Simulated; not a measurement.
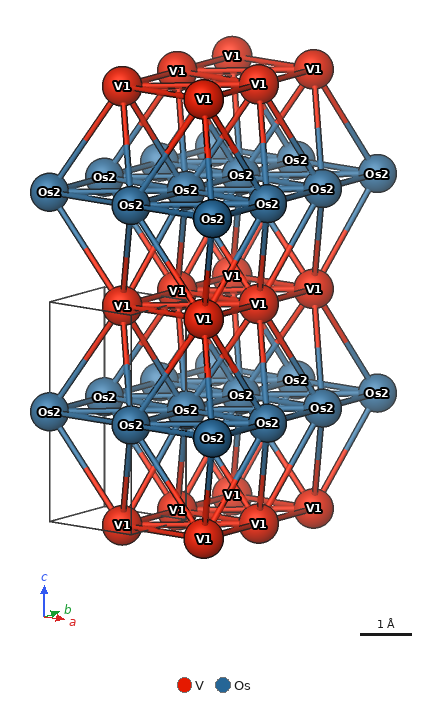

*The structure (ball-and-stick view of the cell of the calculation, repeated 2 × 3 × 2, seen slightly off an axis; atoms are numbered from 1 in the order of the input).*

**Run report: VOs, single-point calculation**

VOs (P-6m2, 2 atoms in the cell), computed with DFT, PBE, PAW with the program's default frozen-core files, scalar-relativistic, spin-polarised.

The structure derives from a Materials Project entry. It belongs to a series of runs on one base structure; here: stretched by +3 % along [0.0, 0.0, 1.0] at fixed volume; collinear moments without spin-orbit coupling, PAW files. Figures and captions count atoms from 1; the log counts them from 0 in places.

### Log
```
Engine: dft, aarch64-unknown-linux-gnu
Pseudopotentials: kind: paw
Pseudopotential: V, paw, valence charge 13, recommended cutoff 420 eV (normal), V.paw
Pseudopotential: Os, paw, valence charge 16, recommended cutoff 420 eV (normal), Os.paw
Functional definition: PBE
  parameter kappa = 0.804
  parameter beta = 0.06672455060314922
  exchange = pbe_x(kappa = kappa, mu = beta*pi^2/3)
  correlation = pbe_c(beta = beta)
Crystal: 2 atoms, lattice volume = 28.160 Å³
Basis set: ecut = 420 eV, 549 PW (Γ), exchange–correlation on 40×40×60 points (8 copies of the dense FFT grid, shifted against one another)
Bands: 20, of which v1, the nominal top of the filled ones, is band 15 counted from 1 (14 counted from 0)
Symmetry: 12 space group operations
Space group: P-6m2 (ITA 187), of the structure as read, at distance tolerance 3.0e-5 Å
Magnetic group: BNS 187.209 (UNI 1439), of the structure as read, at distance tolerance 3.0e-5 Å
k-points: 36 of 405 (time reversal used)
Non-local potential: V, projectors of the file, l = 0: 3, l = 1: 2, l = 2: 3, l = 3: 1
Non-local potential: Os, projectors of the file, l = 0: 3, l = 1: 2, l = 2: 2, l = 3: 1
PAW form: soft (Blöchl's): semilocal exchange-correlation on the pseudo side does not see the compensation charge
PAW one-centre angular grid: V, 590 points (default); XC on 64 Gauss nodes
PAW one-centre angular grid: Os, 590 points (default); XC on 64 Gauss nodes
Initial density: superposition of atomic densities (chi_scale 0.1, normalization cell)
Starting moments: Σ|m| = 2 μB on 1 of 2 sites
Initial wavefunctions: pseudopotential atomic-orbital guess
Functional: x = pbe(κ = 0.804, μ = 0.2195149727645171), c = pbe(β = 0.06672455060314922)
SCF iter   1: F=—  HF=-14297.135855 eV  |F-HF|=—  |Δ(HF+E_count)|=         —  Δρ=7.08e-2 (↑7.08e-2 ↓5.56e-2)  dr2=1.85e0  dr2_m=7.64e-1  M=1.308 μB ∫|m|=1.376 μB  β_m=0.30  ethr=3.10e-3  ⟨swp⟩=4.6  Hψ=5514  notcnv=0
preconditioner: auto → none  [metal: Δε(μ)=0.020 eV  Ē_g=5.850 eV  σ=0.100 eV  W_gap=0.05  n_scr=8 (ndim 8)  ℏωp=25.2 eV  f_vac=0.000  D(μ)=2.18/eV (n_scr^D=22)  sad-step TF]
SCF iter   2: F=—  HF=-14296.977935 eV  |F-HF|=—  |Δ(HF+E_count)|=   1.58e-1  Δρ=5.82e-2 (↑5.82e-2 ↓3.54e-2)  dr2=5.49e-1  dr2_m=4.75e-1  M=1.222 μB ∫|m|=1.308 μB  β_m=0.30  ethr=3.10e-3  ⟨swp⟩=2.0  Hψ=2317  notcnv=0  defer=6
SCF iter   3: F=—  HF=-14297.068098 eV  |F-HF|=—  |Δ(HF+E_count)|=   9.02e-2  Δρ=5.74e-2 (↑2.41e-2 ↓5.74e-2)  dr2=3.03e0  dr2_m=1.83e-1  M=1.209 μB ∫|m|=1.305 μB  β_m=0.30  ethr=1.89e-3  ⟨swp⟩=2.3  Hψ=2600  notcnv=0  defer=6
SCF iter   4: F=—  HF=-14296.904374 eV  |F-HF|=—  |Δ(HF+E_count)|=   1.64e-1  Δρ=2.67e-2 (↑2.67e-2 ↓2.43e-2)  dr2=2.28e-2  dr2_m=1.63e-1  M=1.110 μB ∫|m|=1.228 μB  β_m=0.30  ethr=1.89e-3  ⟨swp⟩=2.0  Hψ=2278  notcnv=0  defer=6
SCF iter   5: F=—  HF=-14296.925913 eV  |F-HF|=—  |Δ(HF+E_count)|=   2.15e-2  Δρ=2.07e-2 (↑1.95e-2 ↓2.07e-2)  dr2=1.27e-3  dr2_m=1.04e-1  M=1.066 μB ∫|m|=1.177 μB  β_m=0.30  ethr=7.85e-5  ⟨swp⟩=2.4  Hψ=2434  notcnv=0  defer=3
SCF iter   6: F=—  HF=-14296.939697 eV  |F-HF|=—  |Δ(HF+E_count)|=   1.38e-2  Δρ=1.68e-2 (↑1.68e-2 ↓1.67e-2)  dr2=1.85e-4  dr2_m=7.26e-2  M=1.018 μB ∫|m|=1.125 μB  β_m=0.30  ethr=4.39e-6  ⟨swp⟩=2.2  Hψ=2217  notcnv=0  defer=3
SCF iter   7: F=—  HF=-14296.949331 eV  |F-HF|=—  |Δ(HF+E_count)|=   9.63e-3  Δρ=1.41e-2 (↑1.39e-2 ↓1.41e-2)  dr2=3.94e-5  dr2_m=5.08e-2  M=0.977 μB ∫|m|=1.079 μB  β_m=0.30  ethr=6.38e-7  ⟨swp⟩=2.1  Hψ=2532  notcnv=0  defer=3
SCF iter   8: F=—  HF=-14296.955985 eV  |F-HF|=—  |Δ(HF+E_count)|=   6.65e-3  Δρ=1.21e-2 (↑1.21e-2 ↓1.18e-2)  dr2=4.81e-5  dr2_m=3.69e-2  M=0.939 μB ∫|m|=1.036 μB  β_m=0.30  ethr=1.36e-7  ⟨swp⟩=2.6  Hψ=2563  notcnv=0  defer=3
SCF iter   9: F=—  HF=-14296.960853 eV  |F-HF|=—  |Δ(HF+E_count)|=   4.87e-3  Δρ=1.03e-2 (↑1.03e-2 ↓1.01e-2)  dr2=1.64e-5  dr2_m=2.70e-2  M=0.905 μB ∫|m|=0.997 μB  β_m=0.30  ethr=1.36e-7  ⟨swp⟩=2.4  Hψ=2470  notcnv=0  defer=3
SCF iter  10: F=—  HF=-14296.964526 eV  |F-HF|=—  |Δ(HF+E_count)|=   3.67e-3  Δρ=8.95e-3 (↑8.72e-3 ↓8.95e-3)  dr2=2.02e-5  dr2_m=2.01e-2  M=0.874 μB ∫|m|=0.961 μB  β_m=0.30  ethr=5.65e-8  ⟨swp⟩=2.5  Hψ=2527  notcnv=0  defer=3
Mixer restart at iter 10: flushing history
spin-set hold released at iteration 10 (site moments contracting): the magnetisation degrees of freedom join the quasi-Newton model from the next iteration; the mixer history was flushed
SCF iter  11: F=—  HF=-14296.967378 eV  |F-HF|=—  |Δ(HF+E_count)|=   2.85e-3  Δρ=8.07e-3 (↑8.07e-3 ↓7.50e-3)  dr2=2.39e-4  dr2_m=1.56e-2  M=0.845 μB ∫|m|=0.926 μB  β_m=0.35  ethr=5.65e-8  ⟨swp⟩=2.5  Hψ=2400  notcnv=0  defer=3
SCF iter  12: F=—  HF=-14296.994940 eV  |F-HF|=—  |Δ(HF+E_count)|=   2.76e-2  Δρ=1.52e-2 (↑7.97e-3 ↓1.52e-2)  dr2=3.15e-1  dr2_m=4.31e-3  M=0.755 μB ∫|m|=0.804 μB  β_m=0.11  ethr=5.65e-8  ⟨swp⟩=3.9  Hψ=3626  notcnv=0  defer=3  recentre
SCF iter  13: F=—  HF=-14296.972693 eV  |F-HF|=—  |Δ(HF+E_count)|=   2.22e-2  Δρ=5.65e-3 (↑5.65e-3 ↓5.49e-3)  dr2=1.27e-5  dr2_m=8.01e-3  M=0.776 μB ∫|m|=0.844 μB  β_m=0.31  ethr=5.65e-8  ⟨swp⟩=3.4  Hψ=3857  notcnv=0  defer=2
SCF iter  14: F=—  HF=-14296.980210 eV  |F-HF|=—  |Δ(HF+E_count)|=   7.52e-3  Δρ=1.87e-3 (↑1.57e-3 ↓1.87e-3)  dr2=7.52e-5  dr2_m=7.57e-4  M=0.594 μB ∫|m|=0.631 μB  β_m=0.67  ethr=4.39e-8  ⟨swp⟩=3.2  Hψ=3200  notcnv=0  defer=2
SCF iter  15: F=—  HF=-14296.982767 eV  |F-HF|=—  |Δ(HF+E_count)|=   2.56e-3  Δρ=1.26e-3 (↑9.98e-4 ↓1.26e-3)  dr2=7.32e-5  dr2_m=3.25e-4  M=0.487 μB ∫|m|=0.508 μB  β_m=0.82  ethr=4.39e-8  ⟨swp⟩=3.0  Hψ=3047  notcnv=0  defer=2
SCF iter  16: F=—  HF=-14296.985319 eV  |F-HF|=—  |Δ(HF+E_count)|=   2.55e-3  Δρ=7.56e-4 (↑6.21e-4 ↓7.56e-4)  dr2=3.32e-5  dr2_m=1.17e-4  M=0.282 μB ∫|m|=0.284 μB  β_m=0.92  ethr=4.39e-8  ⟨swp⟩=3.2  Hψ=3117  notcnv=0  defer=2
SCF iter  17: F=—  HF=-14296.985875 eV  |F-HF|=—  |Δ(HF+E_count)|=   5.56e-4  Δρ=6.51e-4 (↑6.51e-4 ↓3.70e-4)  dr2=9.74e-5  dr2_m=5.62e-5  M=0.183 μB ∫|m|=0.183 μB  β_m=0.89  ethr=4.39e-8  ⟨swp⟩=3.0  Hψ=3013  notcnv=0  defer=2
SCF iter  18: F=—  HF=-14296.986153 eV  |F-HF|=—  |Δ(HF+E_count)|=   2.78e-4  Δρ=3.56e-4 (↑2.42e-4 ↓3.56e-4)  dr2=3.40e-5  dr2_m=1.95e-5  M=0.064 μB ∫|m|=0.064 μB  β_m=0.95  ethr=4.39e-8  ⟨swp⟩=3.0  Hψ=3038  notcnv=0  defer=2
SCF iter  19: F=—  HF=-14296.986197 eV  |F-HF|=—  |Δ(HF+E_count)|=   4.39e-5  Δρ=8.40e-5 (↑6.96e-5 ↓8.40e-5)  dr2=3.47e-6  dr2_m=9.80e-7  M=-0.005 μB ∫|m|=0.007 μB  β_m=0.97  ethr=4.39e-8  ⟨swp⟩=2.5  Hψ=2747  notcnv=0  defer=2
SCF iter  20: F=—  HF=-14296.986209 eV  |F-HF|=—  |Δ(HF+E_count)|=   1.18e-5  Δρ=2.62e-4 (↑2.60e-4 ↓2.62e-4)  dr2=1.61e-4  dr2_m=2.96e-8  M=0.004 μB ∫|m|=0.004 μB  β_m=0.97  ethr=1.19e-8  ⟨swp⟩=2.1  Hψ=2530  notcnv=0  defer=2
SCF iter  21: F=—  HF=-14296.986199 eV  |F-HF|=—  |Δ(HF+E_count)|=   1.05e-5  Δρ=4.39e-5 (↑3.35e-5 ↓4.39e-5)  dr2=1.79e-6  dr2_m=3.48e-8  M=-0.003 μB ∫|m|=0.003 μB  β_m=0.81  ethr=1.19e-8  ⟨swp⟩=2.1  Hψ=2457  notcnv=0  defer=2
iter 22 did not close the SCF: its close was put off for a magnetic moment that had not settled (scf_convergence_deferred on its scf_iter line)
SCF iter  22: F=-14296.986198 eV  HF=-14296.986198 eV  |F-HF|=6.42e-9  |Δ(HF+E_count)|=   1.31e-7  Δρ=9.15e-6 (↑9.15e-6 ↓3.29e-6)  dr2=1.02e-8  dr2_m=6.85e-9  M=-0.001 μB ∫|m|=0.001 μB  β_m=0.90  ethr=3.45e-10  ⟨swp⟩=5.9  Hψ=7700  notcnv=0
iter 23 did not close the SCF: its close was put off for a magnetic moment that had not settled (scf_convergence_deferred on its scf_iter line)
SCF iter  23: F=-14296.986198 eV  HF=-14296.986198 eV  |F-HF|=2.83e-9  |Δ(HF+E_count)|=   1.55e-8  Δρ=2.88e-6 (↑2.88e-6 ↓2.08e-6)  dr2=4.12e-9  dr2_m=9.30e-10  M=0.001 μB ∫|m|=0.001 μB  β_m=0.81  ethr=3.50e-11  ⟨swp⟩=4.8  Hψ=7153  notcnv=0
iter 24 did not close the SCF: its close was put off for a magnetic moment that had not settled (scf_convergence_deferred on its scf_iter line)
SCF iter  24: F=-14296.986198 eV  HF=-14296.986198 eV  |F-HF|=5.80e-10  |Δ(HF+E_count)|=   2.68e-9  Δρ=1.29e-6 (↑1.29e-6 ↓1.08e-6)  dr2=8.61e-10  dr2_m=2.05e-10  M=0.000 μB ∫|m|=0.000 μB  β_m=0.84  ethr=1.42e-11  ⟨swp⟩=4.1  Hψ=6359  notcnv=0
SCF iter  25: F=-14296.986198 eV  HF=-14296.986198 eV  |F-HF|=1.64e-11  |Δ(HF+E_count)|=   1.36e-9  Δρ=3.65e-7 (↑3.08e-7 ↓3.65e-7)  dr2=5.01e-11  dr2_m=1.80e-11  M=0.000 μB ∫|m|=0.000 μB  ethr=2.97e-12  ⟨swp⟩=4.0  Hψ=6711  notcnv=0
the search or the solves at the SCF's close seem to have found levels that the self-consistency loop had missed (the run counts 1). By its estimate they hold under 1e-12 electrons; where the run keeps them, the occupations were computed again with them
WARN: the starting moments were not kept: the SCF closed with an absolute magnetisation of 6.9e-5 μB, where they sum to 2 μB in size (1 site). That is at most 0.1 of that sum. Measured as dr2_m measures the in/out step, that magnetisation stands 2.4e-9 eV from none, at or under the dr2_threshold of 1.0e-7 eV: it is no larger than a step whose dr2_m would equal this threshold. The system may hold no moment; this SCF shows only that its start led to no more than that. To try another start: raise the starting moments (crystal.atoms[].spin, magnetization.per_species, magnetization.initial_magnetization, or on a non-collinear deck that types none of these the spinor_matrix: blocks that start its atoms; where the total moment is fixed, keep their sum and leave initial_magnetization as it is; typed ones take the place of any that the run laid by itself, positive ones on a crystal's lanthanoids without a Hubbard term where scf.initial_density.shell_occupations: [] is typed) or, if the notice of its spin-set hold's release reads "site moments contracting" or "site moments show no strong build", lengthen the hold (scf.mixing.spin_hold: { on: { confirm: 4 } }). Each may lead to a state that holds a moment. A second SCF, from the converged charge density, with the starting moments and any scf.initial_density.shell_occupations laid on it anew, would have followed, and was not run: the deck does not ask for one (magnetization.retry_lost_moments is false, the default). To let it run, set magnetization.retry_lost_moments: true and run the deck again, where that key's refused combinations let it; where memory then withholds it, that run's warning says so.
SCF 1 converged in 25 iterations: F = -14296.986198 eV  dr2 = 5.01e-11
  greatest PAW one-centre occupation: 1.000 electrons in one spin orbital (limit 2), on the Os atom at site 1 (counted from 0), in its partial waves of l = 0
```

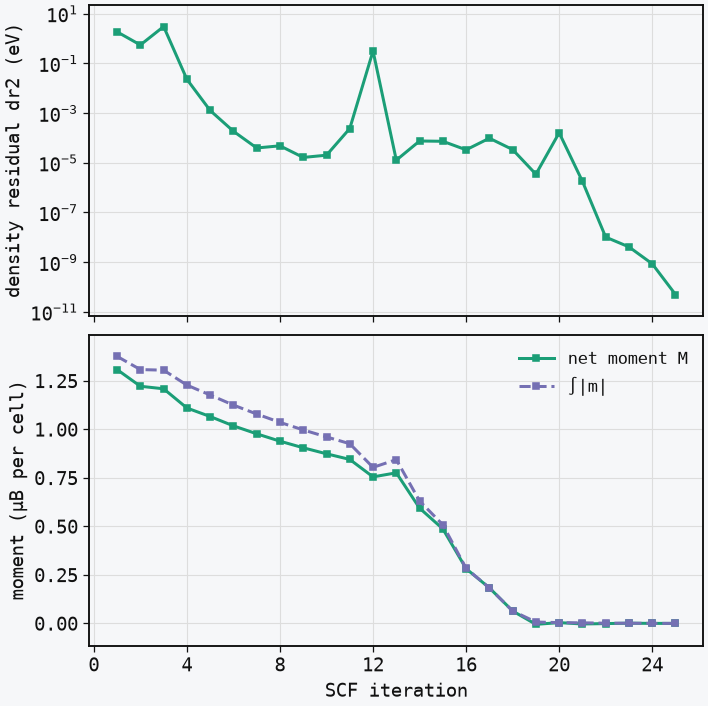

*Convergence of the self-consistent field: density residual dr2 and magnetic moment against the SCF iteration.*

The residual falls unevenly and jumps up by a factor of two or more 6 times on the way down. The net moment goes from 1.3 to 0.0 μB per cell, and ∫|m| falls to zero.

```
SCF converged after 25 iterations
Magnetization: 0.0001 μB (14.5000 up, 14.5000 down)
Absolute magnetization: 0.0001 μB (∫|ρ↑−ρ↓|, with the PAW one-centre terms)
Spin contamination: 0.0000 ħ² per cell (⟨S²⟩ above its minimum at these occupations)
Per-site moments (μB) at R_I (Å): [(5.509308628028154e-5, 1.1129910461228412), (3.125540870435611e-7, 1.1129910461228412)]
Free energy (F): -14296.986198 eV
Harris-Foulkes:  -14296.986198 eV  (|F-HF|=1.64e-11)
Internal energy: -14296.870587 eV  (E = F + TS)
E sigma→0 (E₀):  -14296.928393 eV
Entropy (-TS):   -0.115611 eV (-57.806 meV/atom)
Fermi energy:    20.654723 eV
--- Per-component energies (eV) ---
  E_band       = -234.864871
  E_kinetic    = 897.916904
  E_local      = -1750.508134  (includes V_loc(G=0)·N_el)
  E_nonlocal   = -47.407975
  E_hartree    = 760.650474
  E_xc         = -396.987957
  E_vxc        = -449.201937  (∫ρ·V_xc dr)
  E_paw        = -10124.357915  (= ΣΔE_a)
  E_vpaw       = -406.965002  (= ΣTr[D̂ρ^β])
  E_aug_tail   = 0.000172  (compensation charges beyond the density's cutoff)
  E_ewald      = -3636.176156
  E_smearing   = -0.115611  (= −TS)
  E_closure    = 0.000000  (closes the sum)
  Σ components = -14296.986198   (vs F -14296.986198, Δ=0.00e0)
--- Forces (eV/Å), atoms counted from 1 ---
  atom   1  V     -0.00000000     0.00000000     0.00000000
  atom   2  Os     0.00000000    -0.00000000    -0.00000000
  max |Σ_I F_I| component: 4.63e-18 eV/Å
--- Stress (GPa, compression-positive) ---
        1.195980      -0.000000      -0.000000
        0.000000       1.195980       0.000000
       -0.000000       0.000000      -6.708149
  P = ⅓ Tr σ = -1.4387 GPa (-14.387 kbar)
--- Band table (eV; the first three rows and the last of 72) ---
  k-point 0 ↑: bands = ["-65.1820", "-43.3300", "-24.5774", "-24.2790", "-24.2790", "-17.1712", "-16.8405", "-16.8405", "11.7108", "15.2591", "18.6315", "18.6315", "20.0531", "20.8828", "20.8828", "21.0802", "21.0802", "21.2684", "23.2767", "23.2767"]
  k-point 1 ↑: bands = ["-65.1820", "-43.3305", "-24.5692", "-24.2789", "-24.2789", "-17.1875", "-16.8408", "-16.8408", "12.0255", "15.3697", "18.5625", "18.5625", "19.5701", "20.5334", "20.5364", "20.5364", "21.5836", "21.5836", "23.2648", "23.2648"]
  k-point 2 ↑: bands = ["-65.1820", "-43.3312", "-24.5558", "-24.2787", "-24.2787", "-17.2139", "-16.8413", "-16.8413", "12.6524", "15.6135", "18.1977", "18.4738", "18.4738", "20.0447", "20.2362", "20.2362", "22.3260", "22.3260", "23.0286", "23.0286"]
  k-point 35 ↓: bands = ["-65.1124", "-43.2199", "-24.8318", "-24.8217", "-24.4373", "-17.2409", "-17.2316", "-17.0982", "16.8440", "17.0092", "17.5081", "17.5606", "17.9089", "19.9518", "20.9645", "21.5703", "23.1882", "23.3577", "27.6597", "29.4609"]
```

### File rho_z.tsv
```
# z_ang	rho[e/angstrom^3]	rho_spin[e/angstrom^3]
# format = dft-planar-average/11
# lattice	2.722870757	0.000000000	0.000000000
# lattice	-1.361435379	2.358075247	0.000000000
# lattice	0.000000000	0.000000000	4.385761630
# sites	2
# site	23	1.361435379	0.786025082	0.000000000
# site	76	-0.000000000	0.000000000	2.192880815
0.000000	2.074038e0	1.024735e-5
0.146192	1.904662e0	9.544373e-6
0.292384	1.478925e0	7.728144e-6
0.438576	9.872054e-1	5.532462e-6
0.584768	6.034606e-1	3.688788e-6
0.730960	3.911893e-1	2.484838e-6
0.877152	3.151031e-1	1.722069e-6
1.023344	3.125982e-1	1.135407e-6
1.169536	3.543301e-1	6.524163e-7
1.315728	4.483555e-1	2.671562e-7
1.461921	6.365947e-1	1.357504e-8
1.608113	9.529512e-1	-3.678074e-8
1.754305	1.351027e0	8.534708e-8
1.900497	1.715753e0	1.854266e-7
2.046689	1.947315e0	1.409232e-7
2.192881	2.022119e0	8.411522e-8
2.339073	1.947315e0	1.409232e-7
2.485265	1.715753e0	1.854266e-7
2.631457	1.351027e0	8.534708e-8
2.777649	9.529512e-1	-3.678074e-8
2.923841	6.365947e-1	1.357504e-8
3.070033	4.483555e-1	2.671562e-7
3.216225	3.543301e-1	6.524163e-7
3.362417	3.125982e-1	1.135407e-6
3.508609	3.151031e-1	1.722069e-6
3.654801	3.911893e-1	2.484838e-6
3.800993	6.034606e-1	3.688788e-6
3.947185	9.872054e-1	5.532462e-6
4.093378	1.478925e0	7.728144e-6
4.239570	1.904662e0	9.544373e-6
```

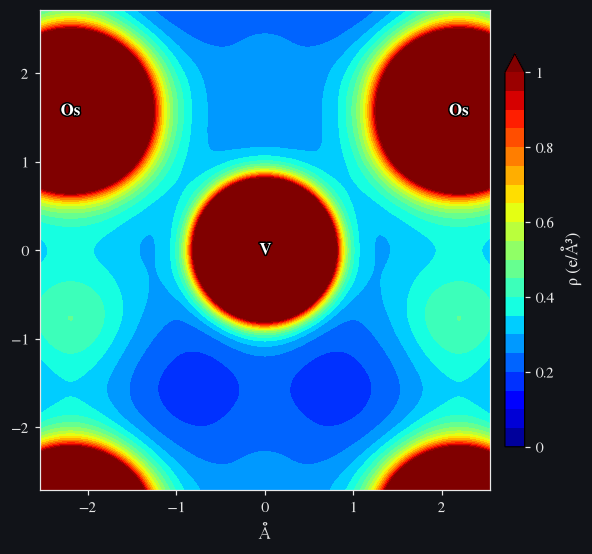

*Valence charge density (pseudo) on the (110) plane of the conventional cell.*

V–Os (2.70 Å): ρ at the midpoint is about 0.37 e/Å³. Away from the nuclei the density in this plane falls to 0.18 e/Å³ at its lowest. Core electrons are frozen (PAW), so the fields are smoothed inside the atomic spheres.

The run was set up as follows.

### The input
```yaml
crystal:
  lattice:
    - [2.7228707572, 0.0, 0.0]
    - [-1.3614353786, 2.358075247, 0.0]
    - [0.0, 0.0, 4.38576163]
  atoms:
    - { symbol: V, position: [0.6666666667, 0.3333333333, 0.0], spin: 2.0 }
    - { symbol: Os, position: [0.0, 0.0, 0.5] }
magnetization:
  spin_polarized: true
kpoints:
  mp_grid: { grid: [9, 9, 5] }
scf:
  occupations: { method: fermi_dirac, width: 0.1 }
  lower_state_search: "off"
hamiltonian:
  xc: pbe
  pseudopotentials: { kind: paw }
output:
  forces: true
  stress: true
  eigenvalues: true
  write_density: true
  write_potential: true
  elf: true
  volumetric_format: npy
```

Run as:
```bash
dft run input.yaml --threads 3 --pin off --max-ram 6144MiB --backend cpu --events-out ev --progress --plain --runs-dir out
```

### Summary

- outcome: converged
- space group (tolerance 0.01 Å): P-6m2 (187)
- electrons treated: 29
- free energy: −14296.9862 eV
- Fermi energy: 20.655 eV
- net moment of the cell: 0.00 μB
- integrated absolute moment: 0.00 μB
- pressure: −1.44 GPa
- largest force (length of the vector): under 0.001 eV/Å
- hardware: 3 threads of Arm Neoverse V1, 24 GiB of memory available, shared host
- wall time: 6.8 s (CPU time 15 s)
- peak memory: 0.33 GiB

### Remarks

The program warns: some starting moments were not kept. Spin–orbit coupling is left out, which matters for Os.
